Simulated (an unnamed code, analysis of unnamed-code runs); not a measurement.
# F+ centre in corundum: optical absorption band, PBEsol, part 2 of 2

How near does this set-up come to the measured optical absorption band? Subject: F+ centre in corundum. Set-up: PBEsol, 80-site cell, PBEsol lattice, 420 eV, k: the zone centre alone. The model is a cell of 80 host atoms with 1 O taken out. The excitation energy is a difference of total energies with one electron moved up within one spin channel. A local or semilocal functional is the cheapest first rung.

unnamed code; PBEsol, 80-site cell, PBEsol lattice, 420 eV, k: the zone centre alone.

So far: Set-up; Relaxation, charge +1.

### Step 3. Ground state

Both spins' levels are needed to pick the two between which the electron moves, so the ground state is solved with empty bands.

This step: plane-wave PAW DFT, PBEsol; single point of a defect supercell.

ground/input.yaml

```yaml
crystal:
  lattice:
    - [4.77379118, 2.75614962, 8.67639445]
    - [-4.77379118, 2.75614962, 8.67639445]
    - [0.0, -5.51229925, 8.67639445]
  atoms:
    - { symbol: Al, position: [0.17490205, 0.177836184, 0.175091209] }
    - { symbol: Al, position: [0.073769762, 0.074525137, 0.072184835] }
[... 5 atom lines left out ...]
    - { symbol: O, position: [0.225804647, 0.020443607, 0.377849776] }
[... 6 atom lines left out ...]
    - { symbol: O, position: [0.278183588, 0.474203713, 0.625186577] }
[... 7 atom lines left out ...]
    - { symbol: Al, position: [0.3202197, 0.830205699, 0.313772114] }
    - { symbol: Al, position: [0.4297803, 0.936227886, 0.419794301] }
[... 1 atom line left out ...]
    - { symbol: O, position: [0.127636867, 0.777099351, 0.47278972] }
    - { symbol: O, position: [0.469466222, 0.626809583, 0.282990267] }
[... 3 atom lines left out ...]
    - { symbol: Al, position: [0.164515602, 0.672287616, 0.683754798] }
[... 3 atom lines left out ...]
    - { symbol: O, position: [0.280533778, 0.967009733, 0.623190417] }
[... 1 atom line left out ...]
    - { symbol: O, position: [0.471816412, 0.624813423, 0.775796287] }
[... 27 atom lines left out ...]
    - { symbol: O, position: [0.622363133, 0.77721028, 0.472900649] }
[... 3 atom lines left out ...]
    - { symbol: O, position: [0.524195353, 0.872150224, 0.229556393] }
[... 1 atom line left out ...]
    - { symbol: Al, position: [0.585484398, 0.566245202, 0.577712384] }
[... 7 atom lines left out ...]
    - { symbol: O, position: [0.527963853, 0.875355366, 0.721223772] }
total_charge: 1
basis:
  ecutwfc: 420
  xc_grid: 2
hamiltonian:
  xc: pbesol
kpoints:
  mp_grid: { grid: [1, 1, 1] }
magnetization:
  spin_polarized: true
  initial_magnetization: 1
  spin_locking: { lock_magnetization: hard }
scf:
  occupations: { method: fermi_dirac, width: 0.01 }
  max_iter: 120
  n_extra_bands: 20
  lower_state_search: "off"
output:
  forces: true
  eigenvalues: true
  eigenstates: { localisation: true }
checkpoint:
  read: "../relax.run"
  write: "../ground.run"
  compress: false
  write_wavefunctions: true
  write_every: 100000
```

The run is started by

```bash
dft run input.yaml --threads 2 --pin off --max-ram 3768MiB --backend cpu --events-out ev --progress --plain --runs-dir out
```

Numbers of over 12 decimals in the logs are rounded to 6 here.

What it wrote:

```text
[...]
Warning: the band count 209 (scf.n_extra_bands) hosts the net moment |M| = 1.0000 μB (N_el = 377) but caps the reachable moment at 2·n_bands − N_el = 41.0000 μB, below the 268 bands that the automatic rule leaves for it — a moment growing past the seed, or [...]
[...]
Crystal: 79 atoms, lattice volume = 684.947 Å³
Basis set: ecut = 420 eV, 13367 PW (Γ), exchange–correlation on 144×144×144 points (8 copies of the dense FFT grid, shifted against one another)
Bands: 209, of which v1, the nominal top of the filled ones, is band 189 counted from 1 (188 counted from 0)
Symmetry: 2 space group operations
[...]
k-points: 1
[...]
Starting moments: Σ|m| = 1 μB on 79 of 79 sites; this step starts from the density that it was given
[...]
--- Forces (eV/Å), atoms counted from 1 ---
  atom   1  Al     0.01679068     0.01266857     0.00111131
  atom   2  Al     0.00438604     0.00133581     0.00677675
  [... 5 atoms left out ...]
  atom   8  O     -0.00001284    -0.00838521    -0.00141525
  [... 14 atoms left out ...]
  atom  23  Al     0.01556847    -0.00230228    -0.01654009
  atom  24  Al    -0.00579040    -0.01463383     0.01654009
  [... 1 atom left out ...]
  atom  26  O     -0.00803622    -0.00357645    -0.00111772
  atom  27  O      0.00831324    -0.00273233    -0.00067114
  [... 3 atoms left out ...]
  atom  31  Al    -0.00465829    -0.00925181     0.00220117
  [... 3 atoms left out ...]
  atom  35  O     -0.00179035    -0.00856564     0.00067114
  [... 29 atoms left out ...]
  atom  65  O      0.00711540     0.00517134     0.00111772
  [... 3 atoms left out ...]
  atom  69  O      0.00726823    -0.00418149     0.00141525
  [... 1 atom left out ...]
  atom  71  Al     0.01034145    -0.00059171    -0.00220117
  [... 8 atoms left out ...]
  max |Σ_I F_I| component: 1.27e-5 eV/Å
--- Band table (eV) ---
[...]
[key lines of the parts left out:]
SCF converged after 2 iterations
Magnetization: 1.0000 μB (189.0000 up, 188.0000 down)
Free energy (F): -43275.638792 eV
Fermi energy:    10.473834 (↑ 11.765357, ↓ 9.282096) eV
```

Run time: 13 s. Hardware: 2 threads of AMD EPYC 7R43, shared host; peak memory 1.2 GiB.

Numbers from this step:

```
free energy                           : -43275.6388 eV
total moment                          : 1 μB
integral of the absolute spin density : 1.037 μB
spin contamination                    : 0.002066
```

States next to the filling edge at the first k-point, on the run's own zero (eigenstates.tsv). The participation number counts the atoms that a state is spread over, of 79; bands count from 0.

```csv
spin,band,energy (eV),occupation,participation,largest share on,share
down,182,7.186,1.00,30.0,O16,0.07
down,183,7.198,1.00,24.9,O9,0.10
down,184,7.201,1.00,24.4,O18,0.09
down,185,7.360,1.00,44.9,O20,0.03
down,186,7.363,1.00,46.9,O18,0.04
down,187,7.408,1.00,45.7,O58,0.03
down,188,11.156,0.00,11.4,Al31,0.17
down,189,13.838,0.00,76.8,Al31,0.02
down,190,15.015,0.00,10.5,Al31,0.19
down,191,15.360,0.00,14.9,Al23,0.12
down,192,15.602,0.00,31.9,O27,0.07
up,183,7.194,1.00,24.0,O9,0.09
up,184,7.196,1.00,24.7,O18,0.09
up,185,7.355,1.00,44.4,O20,0.03
up,186,7.357,1.00,46.1,O18,0.04
up,187,7.404,1.00,45.1,O58,0.04
up,188,9.791,1.00,10.5,Al31,0.18
up,189,13.739,0.00,78.1,O48,0.02
up,190,14.251,0.00,8.0,Al31,0.23
up,191,14.738,0.00,12.4,Al23,0.14
up,192,15.209,0.00,20.0,Al23,0.10
up,193,15.994,0.00,61.6,O58,0.03
```

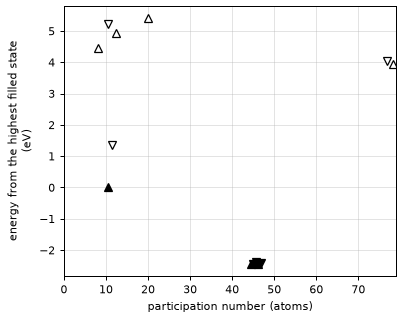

States next to the filling edge at the first k-point: energy against spread. Filled marks are occupied, open marks empty; triangles up and down are the spins.

Under PBEsol at the zone centre alone, the highest filled state is spin up, spread over 10 of 79 atoms, and the lowest empty one, 1.36 eV above it, is spin down, spread over 11 of 79 atoms.

The atoms' spheres hold 0.25 of the 1 μB, none over 0.03 μB.

### Step 4. Excited state at the ground state's structure

One electron is moved to the upper level and held there by its overlap; at the ground state's structure the energy difference is the vertical absorption.

This step: plane-wave PAW DFT, PBEsol; single point of a defect supercell.

excited/input.yaml, as its differences from ground/input.yaml of step 3:

```diff
@@ -45,4 +45,9 @@
 scf:
-  occupations: { method: fermi_dirac, width: 0.01 }
-  max_iter: 120
+  occupations:
+    method: fermi_dirac
+    width: 0.01
+    excite:
+      from: { channel: up, k: 0, band: v1, track: overlap }
+      to: { channel: up, k: 0, band: c1, track: overlap }
+  max_iter: 150
   n_extra_bands: 20
@@ -51,7 +56,5 @@
   forces: true
-  eigenvalues: true
-  eigenstates: { localisation: true }
 checkpoint:
-  read: "../relax.run"
-  write: "../ground.run"
+  read: "../ground.run"
+  write: "../excited.run"
   compress: false
```

What it wrote:

```text
[...]
Crystal: 79 atoms, lattice volume = 684.947 Å³
Basis set: ecut = 420 eV, 13367 PW (Γ), exchange–correlation on 144×144×144 points (8 copies of the dense FFT grid, shifted against one another)
Bands: 209, of which v1, the nominal top of the filled ones, is band 189 counted from 1 (188 counted from 0)
Symmetry: 2 space group operations
[...]
k-points: 1
Excitation: hole v1 ↑ at k 0, (0, 0, 0); particle c1 ↑ at k 0, (0, 0, 0); 1.000000e0 electrons a cell; the bands as a deck names them, k counted from 0 among the points solved; in brackets its point in fractional reciprocal coordinates
[...]
--- Forces (eV/Å), atoms counted from 1 ---
  atom   1  Al    -0.20680158     0.26575553    -0.30553208
  atom   2  Al    -0.08773875     0.01021078    -0.13834870
  [... 5 atoms left out ...]
  atom   8  O      1.04560739    -0.71138533     0.11535298
  [... 14 atoms left out ...]
  atom  23  Al    -0.79295490     1.59360092    -1.60523730
  atom  24  Al    -0.98362143     1.48351954     1.60523730
  [... 1 atom left out ...]
  atom  26  O      0.76353201     0.11213924     1.03046612
  atom  27  O     -0.37040780    -0.50449228     0.75454520
  [... 3 atoms left out ...]
  atom  31  Al    -1.13175256    -2.17875882    -1.28731399
  [... 3 atoms left out ...]
  atom  35  O      0.62210703     0.06853642    -0.75454520
  [... 29 atoms left out ...]
  atom  65  O     -0.47888144    -0.60516850    -1.03046612
  [... 3 atoms left out ...]
  atom  69  O      0.09327407    -1.26121523    -0.11535298
  [... 1 atom left out ...]
  atom  71  Al     2.45273676    -0.10925295     1.28731399
  [... 8 atoms left out ...]
  max |Σ_I F_I| component: 1.76e-5 eV/Å
--- Band table (eV) ---
[...]
[key lines of the parts left out:]
Converged-ψ floor refinement (derivative, response, wavefunction or occupation consumer): ⟨swp⟩=1.5  Hψ=837  notcnv=0
SCF converged after 13 iterations
Magnetization: 1.0000 μB (189.0000 up, 188.0000 down)
Free energy (F): -43271.237966 eV
Fermi energy:    8.367069 (↑ 10.521695, ↓ 8.365726) eV  (of the remaining states, beside the excitation)
```

Wall time 33 s (2 threads); peak memory 1.2 GiB.

This step gave:

```
free energy                           : -43271.2380 eV
total moment                          : 1 μB
integral of the absolute spin density : 1.040 μB
spin contamination                    : 3.30e-4
```

### Step 5. Outcome

The level that takes the electron spreads over a large part of the cell (78 of 79 atoms): it is diffuse or a band state, and this cell can't show whether it is bound to the centre. For the record: Vertical absorption energy: computed 4.40 eV, measured 4.8 eV (lower of two bands); 0.40 eV below the measurement.

[Logs are printed without paths, hosts, clocks, repeated set-up lines and the standing remarks that a program may print on its own settings, such as how far it seeks lower states.]

[Hosts, paths, dates, database ids (printed as entryN), source tags and the programs' standing remarks are cut or masked in the printed files.]

[For some hosts the program warned that the k-mesh of the response run may be too coarse for force constants and the static dielectric constant; such warnings are not shown here.]
